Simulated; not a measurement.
## Single-point calculation of C

The run: single-point calculation of C (slab, 6 atoms in the cell). Method and program: DFT, LDA, plane waves, PAW, PAW set soft_1, no spin polarisation.

The structure derives from an entry of the Crystallography Open Database. Figures and captions count atoms from 1; the log counts them from 0 in places.

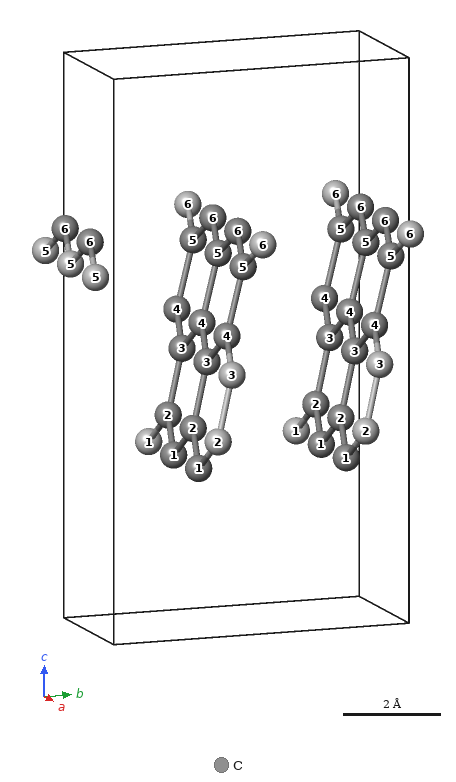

**Figure 1.** The input geometry (ball-and-stick view of the 2 × 2 repeat of the cell, with the vacuum cut short, seen slightly off an axis; neighbours outside the cell are drawn fainter; atoms are numbered from 1 in the order of the input). An atom can appear more than once, as a periodic image. Near neighbours in the periodic cell (some may lie outside the picture): C has 2 C at 1.37 to 1.41 Å; C has 3 C at 1.37 to 1.48 Å.

### Input
```yaml
crystal:
  lattice:
    - [2.444633164, 0.0, 0.0]
    - [-1.222316582, 3.3869645846, 0.0]
    - [0.0, 0.0, 18.8312022581]
  atoms:
    - { symbol: C, position: [0.8041588806, 0.6083177611, 0.3717234781] }
    - { symbol: C, position: [0.3260816318, 0.6521632635, 0.408359725] }
    - { symbol: C, position: [0.3692791367, 0.7385582734, 0.4816818765] }
    - { symbol: C, position: [0.8923251393, 0.7846530101, 0.5172569179] }
    - { symbol: C, position: [0.9431289292, 0.8862589116, 0.5935023432] }
    - { symbol: C, position: [0.4654060012, 0.9308089938, 0.6249420253] }
kpoints:
  mp_grid: { grid: [11, 8, 1] }
hamiltonian:
  xc: lda
  pseudopotentials: { kind: paw, paw: { folder: soft_1 } }
scf:
  occupations: { method: gaussian, width: 0.05 }
  mixing: { algorithm: msr1, beta: 0.1 }
output:
  forces: true
  eigenvalues: true
efield:
  axis: 3
  dipole_correction: true
  ramp_width: 0.04
```

Hardware: 2 threads of Arm Neoverse N1, 98 GiB of memory available, shared host.

Launched with:
```bash
dft run input.yaml --threads 2 --pin off --max-ram 6144MiB --backend cpu --events-out ev --progress --plain --runs-dir out
```

### The program's output
```
Warning: the atoms were moved onto the symmetric positions of the space group found under crystal.symmetry.tolerance 1.0e-5 (fractional; no operation is sought that the atoms, as they stand in a round, miss by more than twice it, and no atom is moved by as much as it), and the run uses the moved positions. Before a round's move an operation carried an atom to 7.67e-6 Å from where it should land, the largest such distance. Atom 5 (counting from 0) moved farthest, by 3.68e-6 Å; the longest move in fractions of the cell, of whichever atom, is 0.15 of the tolerance, in 1 round. To run the atoms as typed, lower crystal.symmetry.tolerance until the operations that they miss are no longer found, or set crystal.symmetry.detect: false (a key that needs symmetry detection or time reversal refuses this as the deck is read). The positions used, in the order of the run's atom list: position: [0.8041588805500001, 0.6083177611, 0.3717234781]; position: [0.32608163175, 0.6521632635, 0.408359725]; position: [0.36927913669999995, 0.7385582734, 0.4816818765]; position: [0.89232650505, 0.7846530101, 0.5172569179]; position: [0.9431294558000001, 0.8862589116, 0.5935023432]; position: [0.4654044969, 0.9308089938, 0.6249420253];
Warning: [file] the record states the generating functional pbe (its physics header spells it `PBE`), which answers neither for hamiltonian.xc's functional nor for the lda family's — results may be inconsistent (PPs are generated against a specific XC)
Warning: crystal.symmetry: narrowed to the stabiliser of the k-point mesh — unitary ops 2 → 1; excluded 1 operation that carries a point of the 11×8×1 mesh (shift [0, 0, 0]) off the mesh (the run samples exactly the mesh kpoints.mp_grid names, as under crystal.symmetry.detect: false, and its converged state has the mesh's symmetry, not the crystal's; ε∞, the Born charges and the force constants of a linear response (`dielectric:` by the response, `phonons.method: dfpt`) are averaged over those of the crystal's operations that the state keeps within a tolerance, where `mesh_tensors`, `unaveraged_element` or `gamma_mean_max_change_ev_ang2` stands beside them; a row that `dielectric.field_direction` solves alone is averaged likewise, with nothing beside; a Γ-centred mesh of equal divisions is mapped onto itself by every operation and keeps the whole group, as does a half-shifted one under kpoints.further_shifts: images)
Engine: dft, aarch64-unknown-linux-gnu
Pseudopotentials: kind: paw
Pseudopotential: C, paw, valence charge 4, recommended cutoff 420 eV (normal), [file]
Functional definition: SPW92
  exchange = slater_x
  correlation = pw_c
Crystal: 6 atoms, lattice volume = 155.920 Å³
Basis set: ecut = 420 eV, 2997 PW (Γ)
Bands: 18, of which v1, the nominal top of the filled ones, is band 12 counted from 1 (11 counted from 0)
Symmetry: 1 space group operations
k-points: 45 of 88 (time reversal used)
Non-local potential: C, projectors of the file, l = 0: 2, l = 1: 2, l = 2: 1
PAW form: soft (Blöchl's): semilocal exchange-correlation on the pseudo side does not see the compensation charge
PAW frozen core: C, regenerated for the run's functional, and the local potential with it (the file was generated under x = pbe(κ = 0.804, μ = 0.2195149727645171), c = pbe(β = 0.06672455060314922))
PAW one-centre angular grid: C, 110 points (default); XC on 64 Gauss nodes
Initial density: superposition of atomic densities (neutral atoms: chi_scale 0, normalization atom)
Initial wavefunctions: pseudopotential atomic-orbital guess
Functional: x = slater, c = lda
SCF iter   1: F=—  HF=-1454.258928 eV  |F-HF|=—  |Δ(HF+E_count)|=         —  Δρ=7.48e-2  dr2=8.68e0  ethr=3.10e-3  p=-0.000 e·Å  D=-5.38e-7 V/Å  ΔV_dip=0.00 eV  dr2_dipole=5.22e-1  V_vac-E_F(+/−)=8.85/8.85 eV  ⟨swp⟩=7.9  Hψ=5317  notcnv=0  defer=10
efield: sawtooth ramp at fractional position 0.9783 (placed from the atoms, in the widest stretch of the axis that holds none; the zero of the levels goes with the place), width 0.0400; the density the first Hamiltonian is built on has a dipole p = -0.000 e·Å; the dipole correction subtracts the counter field D = -5.38e-7 V/Å, which shifts the + side's vacuum level by +0.00 eV against the − side's; the planar-averaged density in the ramp window peaks in size at 5.6e-7 e/Å³
preconditioner: auto → LDOS  [metal: Δε(μ)=0.010 eV  Ē_g=14.229 eV  σ=0.050 eV  W_gap=0.11  n_scr=20 (ndim 8)  ℏωp=14.6 eV  f_vac=0.571  D(μ)=4.78/eV (n_scr^D=32)  β=0.1 kept]
SCF iter   2: F=—  HF=-1453.590893 eV  |F-HF|=—  |Δ(HF+E_count)|=   6.68e-1  Δρ=6.71e-2  dr2=7.08e0  ethr=3.10e-3  p=0.002 e·Å  D=2.41e-3 V/Å  ΔV_dip=-0.05 eV  dr2_dipole=3.98e-1  V_vac-E_F(+/−)=8.74/8.78 eV  ⟨swp⟩=2.0  Hψ=1293  notcnv=0  defer=35
SCF iter   3: F=—  HF=-1450.974382 eV  |F-HF|=—  |Δ(HF+E_count)|=    2.62e0  Δρ=1.07e-2  dr2=3.91e-1  ethr=3.10e-3  p=0.023 e·Å  D=2.66e-2 V/Å  ΔV_dip=-0.50 eV  dr2_dipole=2.40e-2  V_vac-E_F(+/−)=7.38/7.88 eV  ⟨swp⟩=4.0  Hψ=2273  notcnv=0  defer=44
SCF iter   4: F=—  HF=-1450.934719 eV  |F-HF|=—  |Δ(HF+E_count)|=   3.97e-2  Δρ=4.44e-3  dr2=9.56e-2  ethr=1.63e-3  p=0.024 e·Å  D=2.81e-2 V/Å  ΔV_dip=-0.53 eV  dr2_dipole=9.59e-5  V_vac-E_F(+/−)=7.14/7.67 eV  ⟨swp⟩=2.2  Hψ=1380  notcnv=0  defer=62
SCF iter   5: F=—  HF=-1450.919302 eV  |F-HF|=—  |Δ(HF+E_count)|=   1.54e-2  Δρ=3.45e-3  dr2=4.24e-2  ethr=3.98e-4  p=0.027 e·Å  D=3.13e-2 V/Å  ΔV_dip=-0.59 eV  dr2_dipole=7.84e-3  V_vac-E_F(+/−)=6.73/7.32 eV  ⟨swp⟩=3.2  Hψ=1414  notcnv=0  defer=62
SCF iter   6: F=—  HF=-1450.914106 eV  |F-HF|=—  |Δ(HF+E_count)|=   5.20e-3  Δρ=1.02e-3  dr2=3.68e-3  ethr=1.77e-4  p=0.027 e·Å  D=3.14e-2 V/Å  ΔV_dip=-0.59 eV  dr2_dipole=6.63e-4  V_vac-E_F(+/−)=6.61/7.21 eV  ⟨swp⟩=3.1  Hψ=1250  notcnv=0  defer=63
SCF iter   7: F=—  HF=-1450.913984 eV  |F-HF|=—  |Δ(HF+E_count)|=   1.23e-4  Δρ=4.22e-4  dr2=3.87e-4  ethr=1.53e-5  p=0.027 e·Å  D=3.08e-2 V/Å  ΔV_dip=-0.58 eV  dr2_dipole=8.72e-5  V_vac-E_F(+/−)=6.54/7.12 eV  ⟨swp⟩=2.8  Hψ=1263  notcnv=0  defer=63
SCF iter   8: F=—  HF=-1450.913962 eV  |F-HF|=—  |Δ(HF+E_count)|=   2.20e-5  Δρ=1.86e-4  dr2=1.24e-4  ethr=1.61e-6  p=0.026 e·Å  D=3.04e-2 V/Å  ΔV_dip=-0.57 eV  dr2_dipole=4.43e-5  V_vac-E_F(+/−)=6.54/7.11 eV  ⟨swp⟩=1.7  Hψ=987  notcnv=0  defer=63
SCF iter   9: F=—  HF=-1450.913961 eV  |F-HF|=—  |Δ(HF+E_count)|=   4.96e-7  Δρ=8.11e-5  dr2=1.69e-5  ethr=5.16e-7  p=0.026 e·Å  D=3.01e-2 V/Å  ΔV_dip=-0.57 eV  dr2_dipole=3.75e-6  V_vac-E_F(+/−)=6.54/7.11 eV  ⟨swp⟩=1.0  Hψ=756  notcnv=0  defer=63
SCF iter  10: F=—  HF=-1450.913962 eV  |F-HF|=—  |Δ(HF+E_count)|=   1.02e-6  Δρ=2.80e-5  dr2=1.93e-6  ethr=7.02e-8  p=0.026 e·Å  D=2.99e-2 V/Å  ΔV_dip=-0.56 eV  dr2_dipole=2.99e-7  V_vac-E_F(+/−)=6.55/7.11 eV  ⟨swp⟩=1.4  Hψ=913  notcnv=0  defer=63
SCF iter  11: F=—  HF=-1450.913963 eV  |F-HF|=—  |Δ(HF+E_count)|=   5.82e-7  Δρ=9.89e-6  dr2=2.12e-7  ethr=8.03e-9  p=0.026 e·Å  D=2.99e-2 V/Å  ΔV_dip=-0.56 eV  dr2_dipole=4.00e-8  V_vac-E_F(+/−)=6.55/7.11 eV  ⟨swp⟩=2.6  Hψ=1242  notcnv=0  defer=63
SCF iter  12: F=-1450.913963 eV  HF=-1450.913963 eV  |F-HF|=4.05e-8  |Δ(HF+E_count)|=   1.19e-7  Δρ=5.25e-6  dr2=4.52e-8  ethr=4.17e-10  p=0.026 e·Å  D=2.99e-2 V/Å  ΔV_dip=-0.56 eV  dr2_dipole=4.55e-9  V_vac-E_F(+/−)=6.55/7.11 eV  ⟨swp⟩=15.5  Hψ=4801  notcnv=0
SCF 1 converged in 12 iterations: F = -1450.913963 eV  dr2 = 4.52e-8
  greatest PAW one-centre occupation: 0.694 electrons in one spin orbital (limit 2), on the C atom at site 5 (counted from 0), in its partial waves of l = 0
```

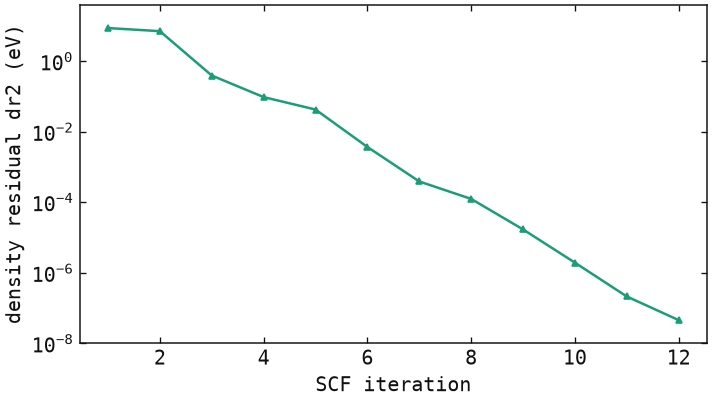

**Figure 2.** Convergence of the self-consistent field: density residual dr2 against the SCF iteration. The residual falls at every step.

```
SCF converged after 12 iterations
Free energy (F): -1450.913963 eV
Harris-Foulkes:  -1450.913963 eV  (|F-HF|=4.05e-8)
Internal energy: -1450.909212 eV  (E = F + TS)
E sigma→0 (E₀):  -1450.911587 eV
Entropy (-TS):   -0.004751 eV (-0.792 meV/atom)
Fermi energy:    -2.375177 eV
Dipole field:    D = 0.029814 V/Å  (p = 0.025690 e·Å, saw-weighted, corrected)
Work function:   Φ+ = 6.5512 eV   Φ− = 7.1127 eV
Levels:          The Fermi level and band energies are counted from a zero that moves with the ramp; work functions are not
--- Per-component energies (eV) ---
  E_band       = -251.712144
  E_kinetic    = 521.608107
  E_local      = -9844.701580  (includes V_loc(G=0)·N_el)
  E_nonlocal   = 150.116789
  E_hartree    = 4655.829140
  E_xc         = -274.696460
  E_vxc        = -339.323399  (∫ρ·V_xc dr)
  E_paw        = -554.911710  (= ΣΔE_a)
  E_vpaw       = -51.055702  (= ΣTr[D̂ρ^β])
  E_aug_tail   = 0.000077  (compensation charges beyond the density's cutoff)
  E_efield     = 0.000383  (sawtooth field / dipole correction)
  E_vefield    = -0.016009  (∫n·V_field dr)
  E_ewald      = 3895.469046
  E_core_change = 0.376995  (= ΣΔE_core)
  E_smearing   = -0.004751  (= −TS)
  E_closure    = 0.000000  (closes the sum)
  Σ components = -1450.913963   (vs F -1450.913963, Δ=0.00e0)
--- Forces (eV/Å), atoms counted from 1 ---
  atom   1  C      0.00007298     0.36402763     1.89419700
  atom   2  C      0.00006176    -0.75187764    -3.44958622
  atom   3  C      0.00012478     0.38944978     1.55892863
  atom   4  C     -0.00013812    -0.00292243    -0.00080555
  atom   5  C     -0.00041086    -0.00016875    -0.00124604
  atom   6  C      0.00029450     0.00122994    -0.00137289
  max |Σ_I F_I| component: 2.61e-4 eV/Å
--- Band table (eV; the first three rows and the last of 45) ---
  k-point 0: bands = ["-21.2762", "-19.5283", "-17.0380", "-12.7201", "-8.6397", "-8.4343", "-8.2326", "-7.2453", "-6.6963", "-5.7087", "-4.9355", "-2.9046", "-1.9632", "1.7820", "2.7050", "3.8024", "4.2569", "4.5754"]
  k-point 1: bands = ["-21.2313", "-19.4913", "-17.0106", "-12.7052", "-8.6719", "-8.5772", "-8.4423", "-7.2512", "-6.9749", "-5.7134", "-5.0918", "-2.8509", "-1.8986", "1.7571", "3.2887", "3.9792", "4.4894", "4.9401"]
  k-point 2: bands = ["-21.1188", "-19.3998", "-16.9443", "-12.6707", "-9.4031", "-8.5996", "-8.4614", "-7.5997", "-7.2651", "-5.7239", "-5.4964", "-2.7291", "-1.7598", "1.5433", "4.2632", "4.7564", "5.0162", "5.3439"]
  k-point 44: bands = ["-17.6668", "-16.2979", "-15.6693", "-14.3884", "-13.8779", "-12.4554", "-9.9893", "-9.1837", "-4.7345", "-4.4033", "-2.8664", "-2.5860", "-1.9601", "-1.4693", "-0.2468", "0.7399", "6.6723", "7.3978"]
```

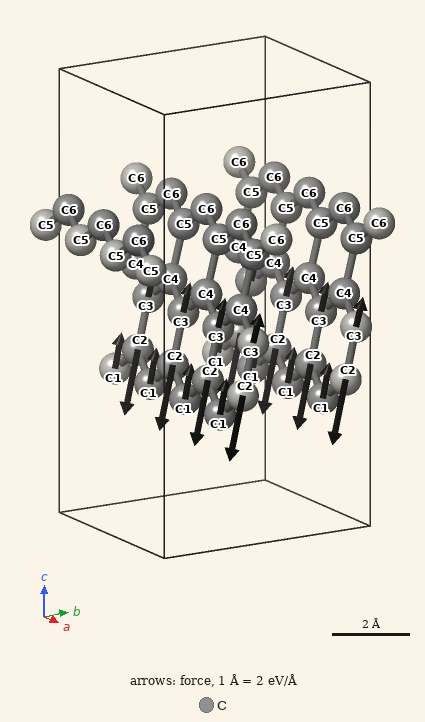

**Figure 3.** Forces on the atoms as black arrows (ball-and-stick view of the 3 × 2 repeat of the cell, with the vacuum cut short, seen slightly off an axis; neighbours outside the cell are drawn fainter; atoms are numbered from 1 in the order of the input); the smallest are left out. The largest act on C2 (3.53 eV/Å); C1 (1.93 eV/Å); C3 (1.61 eV/Å). The geometry is not a stationary point of this energy.

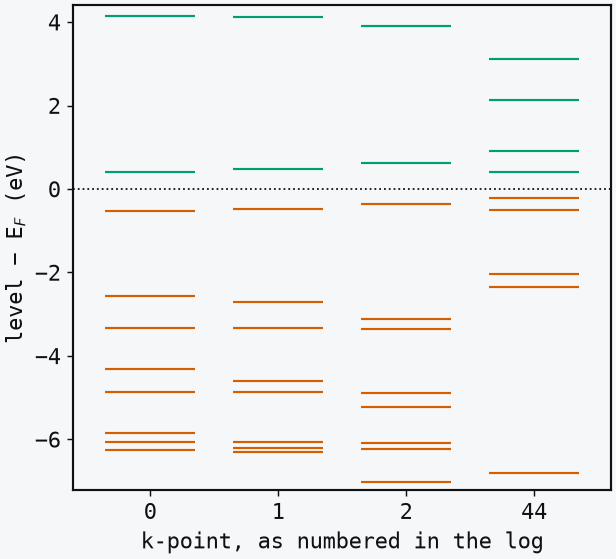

**Figure 4.** Kohn–Sham levels near the Fermi level (dotted) at the few k-points that the log prints; levels within 0.02 eV of each other stand side by side. The system is metallic on the full mesh.

### Results in brief

```csv
quantity,value
outcome,converged
electrons treated,24
free energy,−1450.9140 eV
Fermi energy,−2.375 eV
gap on the k-point mesh,none (metallic)
largest force (length of the vector),3.531 eV/Å
wall time,12 s (CPU time 24 s)
peak memory,0.36 GiB
```

### Remarks

Settings chosen away from the usual ones: scf.mixing.algorithm set to msr1; scf.mixing.beta set to 0.1; basis.ecutwfc removed. The program warns: the PAW datasets were made with another functional; the structure was made exactly symmetric; the k-point mesh lowers the symmetry that the run can use.
